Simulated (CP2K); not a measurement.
# PBE/SZV on BaTe: a test of settings

Which settings matter? One reference run, then one change at a time; some changes are unwise on purpose.

Program: CP2K 2026.2. Level of theory: PBE/SZV, atoms fixed, no spin polarisation. These are calculated values, not measurements.

2 further runs of the same task are left out: 2 that didn't finish.

## 1. The system as given

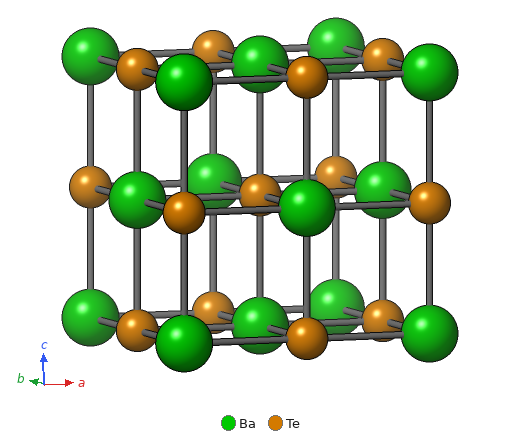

The starting structure, seen slightly off an axis (barium green, tellurium orange). Atoms on the faces are drawn again on the opposite ones. The cell drawn here is the conventional one.

Coordinates:

```
CELL_PARAMETERS angstrom
4.99554 0.00000 0.00000
2.49777 4.32626 0.00000
2.49777 1.44209 4.07884
ATOMIC_POSITIONS crystal
Ba 0.00000 0.00000 0.00000
Te 0.50000 0.50000 0.50000
```

## 2. The reference run

A small atomic basis brings errors of its own in gap and pressure, and the grid adds noise to the pressure.

File run.inp:

```
&GLOBAL
 PROJECT run
 RUN_TYPE ENERGY_FORCE
 PRINT_LEVEL LOW
&END GLOBAL
&FORCE_EVAL
 METHOD QS
 STRESS_TENSOR ANALYTICAL
 &DFT
  BASIS_SET_FILE_NAME BASIS_MOLOPT
  POTENTIAL_FILE_NAME GTH_POTENTIALS
  &QS
   EXTRAPOLATION USE_GUESS
  &END QS
  &MGRID
   CUTOFF 350
   REL_CUTOFF 50
  &END MGRID
  &XC
   &XC_FUNCTIONAL PBE
   &END XC_FUNCTIONAL
  &END XC
  &KPOINTS
   SCHEME MONKHORST-PACK 5 5 5
   SYMMETRY F
   FULL_GRID F
  &END KPOINTS
  &SCF
   ADDED_MOS 8
   EPS_SCF 1e-6
   MAX_SCF 80
   &DIAGONALIZATION
   &END DIAGONALIZATION
   &MIXING
    METHOD BROYDEN_MIXING
    ALPHA 0.3
   &END MIXING
   &SMEAR
    METHOD FERMI_DIRAC
    ELECTRONIC_TEMPERATURE [K] 232
   &END SMEAR
   &PRINT
    &ITERATION_INFO
    &END ITERATION_INFO
   &END PRINT
  &END SCF
  &PRINT
   &BAND_STRUCTURE
    FILE_NAME bands.bs
    ADDED_MOS 6
    &KPOINT_SET
     UNITS B_VECTOR
     SPECIAL_POINT 0.00000000 0.00000000 0.00000000
     NPOINTS 0
    &END KPOINT_SET
    &KPOINT_SET
     UNITS B_VECTOR
     SPECIAL_POINT 0.50000000 0.00000000 0.50000000
     NPOINTS 0
    &END KPOINT_SET
    &KPOINT_SET
     UNITS B_VECTOR
     SPECIAL_POINT 0.62500000 0.25000000 0.62500000
     NPOINTS 0
    &END KPOINT_SET
    &KPOINT_SET
     UNITS B_VECTOR
     SPECIAL_POINT 0.37500000 0.37500000 0.75000000
     NPOINTS 0
    &END KPOINT_SET
    &KPOINT_SET
     UNITS B_VECTOR
     SPECIAL_POINT 0.50000000 0.50000000 0.50000000
     NPOINTS 0
    &END KPOINT_SET
    &KPOINT_SET
     UNITS B_VECTOR
     SPECIAL_POINT 0.50000000 0.25000000 0.75000000
     NPOINTS 0
    &END KPOINT_SET
    &KPOINT_SET
     UNITS B_VECTOR
     SPECIAL_POINT 0.00000000 0.50000000 0.50000000
     NPOINTS 0
    &END KPOINT_SET
   &END BAND_STRUCTURE
  &END PRINT
 &END DFT
 &SUBSYS
  &CELL
   A 4.99553878 0.00000000 0.00000000
   B 2.49776939 4.32626349 0.00000000
   C 2.49776939 1.44208783 4.07884034
  &END CELL
  &COORD
   SCALED
   Ba 0.00000000 0.00000000 0.00000000
   Te 0.50000000 0.50000000 0.50000000
  &END COORD
  &KIND Ba
   BASIS_SET SZV-MOLOPT-SR-GTH
   POTENTIAL GTH-PBE
  &END KIND
  &KIND Te
   BASIS_SET SZV-MOLOPT-SR-GTH
   POTENTIAL GTH-PBE
  &END KIND
 &END SUBSYS
 &PRINT
  &STRESS_TENSOR
  &END STRESS_TENSOR
  &FORCES
  &END FORCES
 &END PRINT
&END FORCE_EVAL
```

The run is started by

```bash
> cp2k.psmp -i run.inp
```

Log, shortened:

```text
[...]
 CP2K| version string:                                       CP2K version 2026.2
[...]
                             - Atoms:                                          2
[...]
                             - Spherical basis functions:                      9
[...]
 Number of electrons:                                                         16
[...]
     1 NoMix/Diag. 0.30E+00    0.3     1.67355547       -33.7872274411 -3.38E+01
[...]
    10 Broy./Diag. 0.30E+00    0.5     0.00000001       -33.5953428786 -1.85E-06
  *** SCF run converged in    10 steps ***
[...]
  Overlap energy of the core charge distribution:               0.00000000000000
  Self energy of the core charge distribution:                -69.90136321765598
  Core Hamiltonian energy:                                     14.57084077871762
  Hartree energy:                                              27.45219303067903
  Exchange-correlation energy:                                 -5.71701347030934
  Electronic entropic energy:                                  -0.00000000000000
  Fermi energy:                                                 0.27170045100108
  Total energy:                                               -33.59534287856868
  Total energy (extrapolated to T->0):                        -33.59534287856868
[...]
 ENERGY| Total FORCE_EVAL ( QS ) energy [hartree]            -33.595345446036752
 FORCES| Atomic forces [hartree/bohr]
 FORCES|   Atom     x               y               z               |f|
 FORCES|      1  5.36775413E-14  2.94070081E-15  2.05996576E-14   5.75697147E-14
 FORCES|      2  2.32295695E-15 -6.40920250E-15 -6.13958415E-15   9.17433917E-15
 FORCES| Sum     5.60004982E-14 -3.46850169E-15  1.44600734E-14
 FORCES| Total atomic force                                       5.79411773E-14
 STRESS| Analytical stress tensor [bar]
 STRESS|                        x                   y                   z
 STRESS|      x        3.91291989515E+04   3.17419496699E-02   2.24449517955E-02
 STRESS|      y        3.17419496699E-02   3.91296904844E+04   3.84832701116E-01
 STRESS|      z        2.24449517955E-02   3.84832701116E-01   3.91294178885E+04
 STRESS| 1/3 Trace                                             3.91294357748E+04
 STRESS| Determinant                                           5.99115777742E+13
[...]
```

Run time: 6 s. Hardware: 2 threads of Arm Neoverse N1, shared host; peak memory 0.26 GiB.

Gap 1.68 eV; pressure 3.9 GPa.

## 3. Change: KPOINTS = 2x2x2

Edit run.inp of step 2 so:

```diff
@@ -23,3 +23,3 @@
   &KPOINTS
-   SCHEME MONKHORST-PACK 5 5 5
+   SCHEME MONKHORST-PACK 2 2 2
    SYMMETRY F
```

The run is started by

```bash
> cp2k.psmp -i run.inp
```

Log, shortened:

```text
[...]
 CP2K| version string:                                       CP2K version 2026.2
[...]
                             - Atoms:                                          2
[...]
                             - Spherical basis functions:                      9
[...]
 Number of electrons:                                                         16
[...]
     1 NoMix/Diag. 0.30E+00    0.2     2.04186213       -33.7872274411 -3.38E+01
[...]
    10 Broy./Diag. 0.30E+00    0.4     0.00000019       -33.5991588992 -1.79E-06
  *** SCF run converged in    10 steps ***
[...]
  Overlap energy of the core charge distribution:               0.00000000000000
  Self energy of the core charge distribution:                -69.90136321765598
  Core Hamiltonian energy:                                     14.55750940806845
  Hartree energy:                                              27.45753953255967
  Exchange-correlation energy:                                 -5.71284462213992
  Electronic entropic energy:                                  -0.00000000000000
  Fermi energy:                                                 0.35567752308234
  Total energy:                                               -33.59915889916778
  Total energy (extrapolated to T->0):                        -33.59915889916778
[...]
 ENERGY| Total FORCE_EVAL ( QS ) energy [hartree]            -33.599161439217241
 FORCES| Atomic forces [hartree/bohr]
 FORCES|   Atom     x               y               z               |f|
 FORCES|      1 -5.67002709E-14 -1.32564431E-14 -3.11401117E-15   5.83125292E-14
 FORCES|      2  3.23792397E-15 -7.23569510E-15 -8.35290772E-15   1.15156634E-14
 FORCES| Sum    -5.34623469E-14 -2.04921382E-14 -1.14669189E-14
 FORCES| Total atomic force                                       5.83921270E-14
 STRESS| Analytical stress tensor [bar]
 STRESS|                        x                   y                   z
 STRESS|      x        2.81334171534E+04  -1.15402934724E+04  -8.16021972732E+03
 STRESS|      y       -1.15402934724E+04   4.14599563562E+04  -4.71082754516E+03
 STRESS|      z       -8.16021972732E+03  -4.71082754516E+03   4.47910139681E+04
 STRESS| 1/3 Trace                                             3.81281291592E+04
 STRESS| Determinant                                           4.20071348838E+13
[...]
```

Wall time 5.1 s (2 threads of Arm Neoverse N1, shared host); peak memory 0.26 GiB.

Against the reference run the gap moves by +0.01 eV and the energy by -51.9 meV/atom.

## 4. Change: CUTOFF = 1000

Edit run.inp of step 3 so:

```diff
@@ -15,3 +15,3 @@
   &MGRID
-   CUTOFF 350
+   CUTOFF 1000
    REL_CUTOFF 50
@@ -23,3 +23,3 @@
   &KPOINTS
-   SCHEME MONKHORST-PACK 2 2 2
+   SCHEME MONKHORST-PACK 5 5 5
    SYMMETRY F
```

The run is started by

```bash
> cp2k.psmp -i run.inp
```

Log, shortened:

```text
[...]
 CP2K| version string:                                       CP2K version 2026.2
[...]
                             - Atoms:                                          2
[...]
                             - Spherical basis functions:                      9
[...]
 Number of electrons:                                                         16
[...]
     1 NoMix/Diag. 0.30E+00    0.8     1.67355691       -33.7872268111 -3.38E+01
[...]
    10 Broy./Diag. 0.30E+00    1.2     0.00000002       -33.5953424530 -1.85E-06
  *** SCF run converged in    10 steps ***
[...]
  Overlap energy of the core charge distribution:               0.00000000000000
  Self energy of the core charge distribution:                -69.90136321765598
  Core Hamiltonian energy:                                     14.57084207834612
  Hartree energy:                                              27.45219110307544
  Exchange-correlation energy:                                 -5.71701241678645
  Electronic entropic energy:                                  -0.00000000000000
  Fermi energy:                                                 0.27170056146841
  Total energy:                                               -33.59534245302087
  Total energy (extrapolated to T->0):                        -33.59534245302087
[...]
 ENERGY| Total FORCE_EVAL ( QS ) energy [hartree]            -33.595345030665761
 FORCES| Atomic forces [hartree/bohr]
 FORCES|   Atom     x               y               z               |f|
 FORCES|      1 -3.48601880E-14  7.71453877E-15 -1.42746960E-14   3.84514468E-14
 FORCES|      2 -3.44344912E-15 -9.82598390E-15  3.75486874E-16   1.04186512E-14
 FORCES| Sum    -3.83036371E-14 -2.11144513E-15 -1.38992091E-14
 FORCES| Total atomic force                                       4.08021425E-14
 STRESS| Analytical stress tensor [bar]
 STRESS|                        x                   y                   z
 STRESS|      x        3.91275188546E+04  -5.97459924814E-01  -4.22467969458E-01
 STRESS|      y       -5.97459924814E-01   3.91287369294E+04   1.27963834096E-01
 STRESS|      z       -4.22467969458E-01   1.27963834096E-01   3.91286459671E+04
 STRESS| 1/3 Trace                                             3.91283005837E+04
 STRESS| Determinant                                           5.99063635774E+13
[...]
```

Run time: 13 s. Hardware: 2 threads of Arm Neoverse N1, shared host; peak memory 0.63 GiB.

Against the reference run the gap moves by 0.00 eV and the energy by 0.0 meV/atom.

## 5. Change: CUTOFF = 200

Edit run.inp of step 4 so:

```diff
@@ -15,3 +15,3 @@
   &MGRID
-   CUTOFF 1000
+   CUTOFF 200
    REL_CUTOFF 50
```

The run is started by

```bash
> cp2k.psmp -i run.inp
```

Log, shortened:

```text
[...]
 CP2K| version string:                                       CP2K version 2026.2
[...]
                             - Atoms:                                          2
[...]
                             - Spherical basis functions:                      9
[...]
 Number of electrons:                                                         16
[...]
     1 NoMix/Diag. 0.30E+00    0.2     1.67356262       -33.7872229805 -3.38E+01
[...]
    10 Broy./Diag. 0.30E+00    0.4     0.00000010       -33.5953422805 -1.85E-06
  *** SCF run converged in    10 steps ***
[...]
  Overlap energy of the core charge distribution:               0.00000000000000
  Self energy of the core charge distribution:                -69.90136321765598
  Core Hamiltonian energy:                                     14.57084019502269
  Hartree energy:                                              27.45219304306195
  Exchange-correlation energy:                                 -5.71701230092133
  Electronic entropic energy:                                  -0.00000000000000
  Fermi energy:                                                 0.27170029533276
  Total energy:                                               -33.59534228049266
  Total energy (extrapolated to T->0):                        -33.59534228049266
[...]
 ENERGY| Total FORCE_EVAL ( QS ) energy [hartree]            -33.595344841803410
 FORCES| Atomic forces [hartree/bohr]
 FORCES|   Atom     x               y               z               |f|
 FORCES|      1  1.85539979E-14  3.29959200E-14 -6.18666073E-15   3.83569595E-14
 FORCES|      2 -2.78104984E-15 -9.87687042E-15 -3.41559115E-15   1.08144843E-14
 FORCES| Sum     1.57729481E-14  2.31190496E-14 -9.60225188E-15
 FORCES| Total atomic force                                       2.95885043E-14
 STRESS| Analytical stress tensor [bar]
 STRESS|                        x                   y                   z
 STRESS|      x        3.91262778349E+04   2.63779940274E-02   1.86521038529E-02
 STRESS|      y        2.63779940274E-02   3.91267755625E+04   3.82643787789E-01
 STRESS|      z        1.86521038529E-02   3.82643787789E-01   3.91265045144E+04
 STRESS| 1/3 Trace                                             3.91265193039E+04
 STRESS| Determinant                                           5.98981824356E+13
[...]
```

Run time: 4.5 s. Hardware: 2 threads of Arm Neoverse N1, shared host; peak memory 0.19 GiB.

Against the reference run the gap moves by 0.00 eV and the energy by 0.0 meV/atom.

(Part 1 of 2 ends here.)
